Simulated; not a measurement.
# Os (hcp): relaxation for a chemical potential

Wanted: Os (hcp) at rest, in the settings of the defect cells.

Calculated with an electronic-structure code; plane-wave PAW DFT, r2SCAN; relaxation of a reference phase for chemical potentials; PAW set soft_1.

## Step 1: Starting point

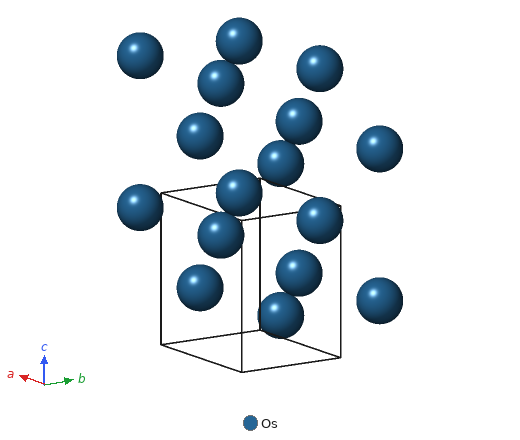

The cell as given, from a free direction (osmium blue). 2×2×2 cells are drawn.

## Step 2: Reference phase

Cell and atoms are relaxed together, until forces and stress fall under their thresholds.

r2scan/input.yaml reads:

```yaml
crystal:
  lattice:
    - [2.7352, 0.0, 0.0]
    - [-1.3676, 2.3687526844, 0.0]
    - [0.0, 0.0, 4.319]
  atoms:
    - { symbol: Os, position: [0.3333333333, 0.6666666667, 0.25] }
    - { symbol: Os, position: [0.6666666667, 0.3333333333, 0.75] }
basis:
  ecutwfc: 500
  xc_grid: 2
hamiltonian:
  xc: r2scan
  pseudopotentials: { kind: paw, paw: { folder: soft_1 } }
kpoints:
  mp_grid: { grid: [16, 16, 9] }
scf:
  occupations: { method: fermi_dirac, width: 0.05 }
  max_iter: 150
output:
  forces: true
  stress: true
relax:
  f_tol: 0.01
  max_steps: 60
  cell: {}
checkpoint:
  write: "../r2scan.run"
  compress: false
  write_wavefunctions: false
  write_every: 100000
```

Run with:

```bash
> dft run input.yaml --threads 2 --pin off --max-ram 7536MiB --backend cpu --events-out ev --progress --plain --runs-dir out
```

Numbers of over 12 decimals in the logs are rounded to 6 here.

The log of the run:

```text
[... repeated set-up lines and file paths are left out, and long positions are rounded to six places ...]
Engine: dft, aarch64-unknown-linux-gnu
Pseudopotentials: kind: paw
Pseudopotential: Os, paw, valence charge 16, recommended cutoff 500 eV (meta_gga), soft_1/Os.paw
Functional definition: r2SCAN
  parameter k0 = 0.174
  parameter k1 = 0.065
  parameter a1 = 4.9479
  exchange = r2scan_x(k0 = k0, k1 = k1, a1 = a1)
  correlation = r2scan_c
Crystal: 2 atoms, lattice volume = 27.983 Å³
Basis set: ecut = 500 eV, 687 PW (Γ), exchange–correlation on 40×40×64 points (8 copies of the dense FFT grid, shifted against one another)
Bands: 20, of which v1, the nominal top of the filled ones, is band 16 counted from 1 (15 counted from 0)
Symmetry: 24 space group operations
Space group: P63/mmc (ITA 194), of the structure as read, at distance tolerance 3.0e-5 Å
k-points: 150 of 2304
Non-local potential: Os, projectors of the file, l = 0: 3, l = 1: 2, l = 2: 2, l = 3: 1
PAW form: soft (Blöchl's): semilocal exchange-correlation on the pseudo side does not see the compensation charge
PAW frozen core: Os, regenerated for the run's functional (the file was generated under x = pbe(κ = 0.804, μ = 0.219515), c = pbe(β = 0.066725))
PAW one-centre angular grid: Os, 590 points (default); XC on 160 Gauss nodes
Initial density: superposition of atomic densities (chi_scale 0.1, normalization cell)
Initial wavefunctions: pseudopotential atomic-orbital guess
Functional: x = r2scan, c = r2scan; τ floored in thin density (d = 2e-4 eV/Å³)
iter 1 solved again at ethr=2.02e-3 eV; its pass at ethr=3.10e-3 eV (dr2=6.48e-1 eV) is discarded
SCF iter   1: F=—  HF=-22797.720702 eV  |F-HF|=—  |Δ(HF+E_count)|=         —  Δρ=5.26e-2  dr2=6.46e-1  dr2_τ=5.27e-2  ethr=2.02e-3  ⟨swp⟩=1.0  Hψ=16903  notcnv=0
preconditioner: auto → none  [metal: Δε(μ)=0.005 eV  Ē_g=7.327 eV  σ=0.050 eV  W_gap=0.02  n_scr=8 (ndim 8)  ℏωp=28.1 eV  f_vac=0.000  D(μ)=0.95/eV (n_scr^D=2)  sad-step TF]
SCF iter   2: F=—  HF=-22797.654525 eV  |F-HF|=—  |Δ(HF+E_count)|=   6.62e-2  Δρ=2.89e-2  dr2=1.72e-1  dr2_τ=1.73e-2  ethr=2.02e-3  ⟨swp⟩=2.6  Hψ=5125  notcnv=0
SCF iter   3: F=—  HF=-22797.652963 eV  |F-HF|=—  |Δ(HF+E_count)|=   1.56e-3  Δρ=4.04e-3  dr2=3.65e-3  dr2_τ=5.03e-4  ethr=5.37e-4  ⟨swp⟩=2.3  Hψ=5296  notcnv=0
SCF iter   4: F=—  HF=-22797.653040 eV  |F-HF|=—  |Δ(HF+E_count)|=   7.66e-5  Δρ=4.12e-4  dr2=1.84e-5  dr2_τ=3.21e-6  ethr=1.14e-5  ⟨swp⟩=2.4  Hψ=5049  notcnv=0
SCF iter   5: F=—  HF=-22797.653065 eV  |F-HF|=—  |Δ(HF+E_count)|=   2.50e-5  Δρ=7.57e-5  dr2=8.61e-7  dr2_τ=1.78e-7  ethr=5.75e-8  ⟨swp⟩=2.0  Hψ=4955  notcnv=0
SCF iter   6: F=-22797.653066 eV  HF=-22797.653065 eV  |F-HF|=5.54e-8  |Δ(HF+E_count)|=   6.12e-7  Δρ=1.34e-5  dr2=2.89e-8  dr2_τ=2.54e-9  ethr=3.13e-10  ⟨swp⟩=5.0  Hψ=11910  notcnv=0
SCF 1 converged in 6 iterations: F = -22797.653066 eV  dr2 = 2.89e-8
  greatest PAW one-centre occupation: 1.000 electrons in one spin orbital (limit 2), on the Os atom at site 1 (counted from 0), in its partial waves of l = 0
relax step   1: F+E_penalty+E_count = -22797.65306551 eV  Δ(F+E_penalty+E_count) = +0.000e0 eV  max|allowed force component| = 6.014e-17 eV/Å  Δτ_max = 0.0000 Å  P = +0.821 GPa  Ω = 27.983 Å³  (6 SCF iters, dr2 threshold 1.00e-7 eV, accepted)
[... the SCF cycles and remarks between the steps are left out from here to the last step ...]
relax step   2: F+E_penalty+E_count = -22797.65243295 eV  Δ(F+E_penalty+E_count) = +6.326e-4 eV  max|allowed force component| = 6.939e-17 eV/Å  Δτ_max = 0.0000 Å  P = -1.761 GPa  Ω = 28.156 Å³  energy of the carried Pulay correction = -7.212e-5 eV  (4 SCF iters, dr2 threshold 2.00e-7 eV, rejected (line search))
relax step   3: F+E_penalty+E_count = -22797.65319567 eV  Δ(F+E_penalty+E_count) = -1.302e-4 eV  max|allowed force component| = 1.850e-17 eV/Å  Δτ_max = 0.0000 Å  P = -0.007 GPa  Ω = 28.038 Å³  energy of the carried Pulay correction = -2.290e-5 eV  (7 SCF iters, accepted)
Initial wavefunctions: pseudopotential atomic-orbital guess (no wavefunctions were taken with the density)
iter 1 solved again at ethr=1.82e-8 eV; its pass at ethr=3.10e-3 eV (dr2=5.82e-6 eV) is discarded
SCF iter   1: F=—  HF=-22797.653209 eV  |F-HF|=—  |Δ(HF+E_count)|=         —  Δρ=4.20e-6  dr2=5.78e-10  dr2_τ=6.60e-9  ethr=1.82e-8  ⟨swp⟩=3.9  Hψ=22046  notcnv=0
SCF iter   2: F=—  HF=-22797.653217 eV  |F-HF|=—  |Δ(HF+E_count)|=   8.33e-6  Δρ=2.32e-6  dr2=1.96e-10  dr2_τ=2.10e-10  ethr=1.81e-12  ⟨swp⟩=2.9  Hψ=6384  notcnv=0
SCF iter   3: F=—  HF=-22797.653217 eV  |F-HF|=—  |Δ(HF+E_count)|=  1.56e-10  Δρ=6.15e-7  dr2=2.75e-11  dr2_τ=1.14e-11  ethr=1.00e-12  ⟨swp⟩=2.0  Hψ=4023  notcnv=0
SCF iter   4: F=-22797.653217 eV  HF=-22797.653217 eV  |F-HF|=4.00e-11  |Δ(HF+E_count)|=  3.27e-11  Δρ=1.30e-7  dr2=3.40e-12  dr2_τ=1.51e-12  ethr=1.00e-12  ⟨swp⟩=5.1  Hψ=12119  notcnv=0
SCF 4 converged in 4 iterations: F = -22797.653217 eV  dr2 = 3.40e-12
relax step   4: F+E_penalty+E_count = -22797.65321726 eV  Δ(F+E_penalty+E_count) = -2.159e-5 eV  max|allowed force component| = 2.776e-17 eV/Å  Δτ_max = 0.0000 Å  P = -0.007 GPa  Ω = 28.038 Å³  stress off target by 1.01e-2 GPa  SCF on the basis re-selected at this cell (its energy is not comparable with the rows above)  (4 SCF iters)
basis re-selected at this cell: Δ(F+E_penalty+E_count) = -2.159e-5 eV, ΔP = -0.000 GPa vs the last step (what re-selecting the basis moved, of the pressure what is left beyond the Pulay correction that the steps carried, after the strain that the cell walked [...]
SCF converged after 4 iterations
Free energy (F): -22797.653217 eV
Harris-Foulkes:  -22797.653217 eV  (|F-HF|=4.00e-11)
Internal energy: -22797.645117 eV  (E = F + TS)
E sigma→0 (E₀):  -22797.649167 eV
Entropy (-TS):   -0.008101 eV (-4.050 meV/atom)
Fermi energy:    25.755754 eV
--- Per-component energies (eV) ---
  E_band       = -166.219976
  E_kinetic    = 985.450664
  E_local      = -1830.355936  (includes V_loc(G=0)·N_el)
  E_nonlocal   = 394.389719
  E_hartree    = 657.270902
  E_xc         = -438.725997
  E_vxc        = -537.128291  (∫ρ·V_xc dr)
  E_paw        = -18150.201259  (= ΣΔE_a)
  E_vpaw       = -524.275414  (= ΣTr[D̂ρ^β])
  E_aug_tail   = 0.000504  (compensation charges beyond the density's cutoff)
  E_vtau       = 31.156897  (kinetic-family band-sum trace: ∫τ·v_τ [+ j·A + Jᵃ·Aᵃ] dr)
  E_ewald      = -4414.703384
  E_core_change = -0.770329  (= ΣΔE_core)
  E_smearing   = -0.008101  (= −TS)
  E_closure    = 0.000000  (closes the sum)
  Σ components = -22797.653217   (vs F -22797.653217, Δ=0.00e0)
--- Forces (eV/Å), atoms counted from 1 ---
  atom   1  Os    -0.00000000     0.00000000     0.00000000
  atom   2  Os     0.00000000    -0.00000000     0.00000000
  max |Σ_I F_I| component: 1.85e-17 eV/Å
--- Stress (GPa, compression-positive) ---
       -0.010130       0.000000       0.000000
       -0.000000      -0.010130       0.000000
        0.000000       0.000000      -0.001880
  P = ⅓ Tr σ = -0.0074 GPa (-0.074 kbar)
--- Relaxed structure (3 steps of the walk, 2 accepted, 1 SCFs on fresh bases) ---
  F+E_penalty+E_count = -22797.65321726 eV   max|allowed force component| = 2.776e-17 eV/Å   (the final SCF, on the basis selected at the relaxed cell)
  cell:  # Å, volume = 28.0376 Å³
    - [2.737599, 0.0, 0.0]
    - [-1.368800, 2.370830, 0.0]
    - [0.0, 0.0, 4.319876]
  atoms:
    - { symbol: Os, position: [0.333333, 0.666667, 0.250000] }
    - { symbol: Os, position: [0.666667, 0.333333, 0.75] }
```

Elapsed: 21 s, on 2 threads of Arm Neoverse V2, shared host; peak memory 0.37 GiB.

Little changed from the start: no atom moved by 0.005 Å and no cell edge by 0.1 %.

Numbers from this step:

| Property | Result |
| --- | --- |
| energy per atom on the program's zero | -11398.8246 eV |

## Step 3: Outcome

```yaml
volume_per_atom_start_and_end: 13.99 and 14.02 Å³
cell_vectors_at_the_end_lengths: 2.738, 2.738, 4.320 Å
```

The energy per atom is on the program's own zero and has a meaning only in differences between runs alike.

[Logs are printed without paths, hosts, clocks, repeated set-up lines and the standing remarks that a program may print on its own settings, such as how far it seeks lower states.]

[Elemental Th, Pa, Ac and Ra were run at their measured lattice, without relaxation.]

[Hosts, paths, dates, database ids (printed as entryN), source tags and the programs' standing remarks are cut or masked in the printed files.]
